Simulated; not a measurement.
## Single-point calculation, with input and output: CH5BSi

- system: CH5BSi
- method: RHF-CCSD(T), frozen core/def2-TZVPP

The geometry comes from this level: PBE0-D4/def2-TZVP.

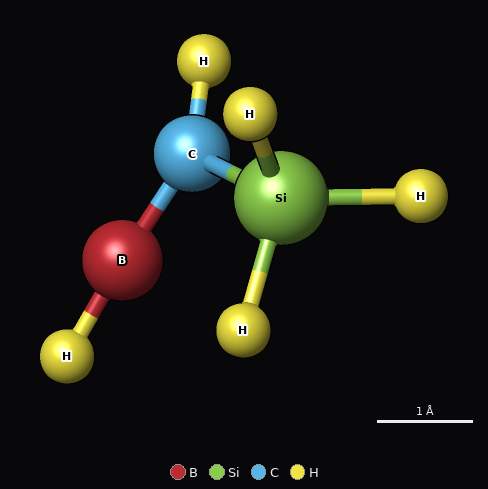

The structure as given in the input (ball-and-stick view, seen at a tilt).

The input:
```yaml
crystal:
  periodic: [false, false, false]
  atoms:
    - {symbol: B, position_ang: [-1.232920, 0.458351, -0.822397]}
    - {symbol: Si, position_ang: [0.579238, -0.577814, 0.608750]}
    - {symbol: C, position_ang: [0.038630, 0.819610, -0.484685]}
    - {symbol: H, position_ang: [-2.312395, 0.053768, -1.049150]}
    - {symbol: H, position_ang: [0.702993, 1.642997, -0.696865]}
    - {symbol: H, position_ang: [0.908226, -0.123508, 1.986947]}
    - {symbol: H, position_ang: [1.755698, -1.304262, 0.058960]}
    - {symbol: H, position_ang: [-0.557063, -1.542496, 0.700050]}
basis:
  gaussian: {orbitals: def2-TZVPP}
correlation: {method: ccsd_t}
```

Hardware: 2 threads of Arm Neoverse V1, 23 GiB of memory available, shared host.

Command:
```bash
dft run in.yaml --threads 2 --pin off --events-out ev --progress --plain --max-ram 4352MiB
```

The program's output:
```
Functional definition: HF
  name "HF"
  cite "Fock, Z. Phys. 61, 126 (1930) doi:10.1007/BF01340294"
  parent pbe
  exchange = exact_x
  correlation = 0
1000 factors; integrals over basis functions are off by at most 8.7e-4 eV
mean field evaluation 1: about -9639.6312 eV, gradient 3.3e1 eV
mean field evaluation 2: about -9639.6336 eV, gradient 3.3e1 eV
mean field evaluation 4: about -9642.8015 eV, gradient 3.4e0 eV
mean field evaluation 8: about -9642.8694 eV, gradient 1.4e-1 eV
mean field evaluation 16: about -9642.8611 eV, gradient 8.8e-1 eV
mean field -9642.86959624 eV, -354.3689214900 hartree, gradient 4.7e-6 eV, S^2 0.000000; 0 other end points of the search recorded, 0 dependent functions left out
7 core orbitals not correlated: weight in the atoms' cores, before any rotation towards them, 1.000 or more for the frozen orbitals, at most 0.000 for the correlated occupied ones
reference -9642.86959624 eV, -354.3689214900 hartree; 8, 8 occupied and 159, 159 virtual orbitals, 1000 factors
second order -10.50061104 eV of doubles, -0.00000000 eV of singles
cycle   1  -11.16125749 eV  change   -6.6e-1 eV  update   8.2e-2
cycle   2  -11.52153042 eV  change   -3.6e-1 eV  update   2.6e-2
cycle   3  -11.58366143 eV  change   -6.2e-2 eV  update   1.3e-2
cycle   4  -11.57798886 eV  change    5.7e-3 eV  update   3.6e-3
cycle   5  -11.57752486 eV  change    4.6e-4 eV  update   1.6e-3
cycle   6  -11.57736347 eV  change    1.6e-4 eV  update   4.8e-4
cycle   7  -11.57730776 eV  change    5.6e-5 eV  update   1.8e-4
cycle   8  -11.57734066 eV  change   -3.3e-5 eV  update   8.1e-5
cycle   9  -11.57733559 eV  change    5.1e-6 eV  update   2.5e-5
cycle  10  -11.57732249 eV  change    1.3e-5 eV  update   8.4e-6
```

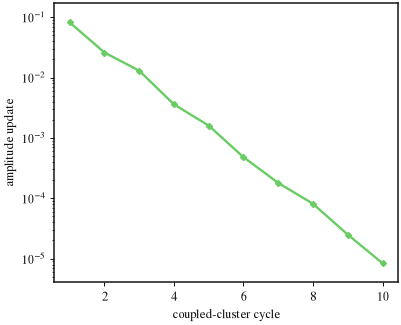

Convergence of the coupled-cluster equations: amplitude update against the coupled-cluster cycle. The residual falls at every step.

```
perturbative correction -0.49376677 eV, -0.0181455942 hartree
Total energy: -9654.94068550 eV, -354.8125258383 hartree
```

Summary:

| quantity | value |
| --- | --- |
| outcome | converged |
| total energy | −9654.9407 eV |
| mean-field energy | −9642.8696 eV |
| CCSD correlation | −11.5773 eV |
| (T) correction | −0.4938 eV |
| T1 diagnostic | 0.014 |
| SCF solution under orbital rotations | stable |
| wall time | 19 s (CPU time 36 s) |
| peak memory | 1.4 GiB |
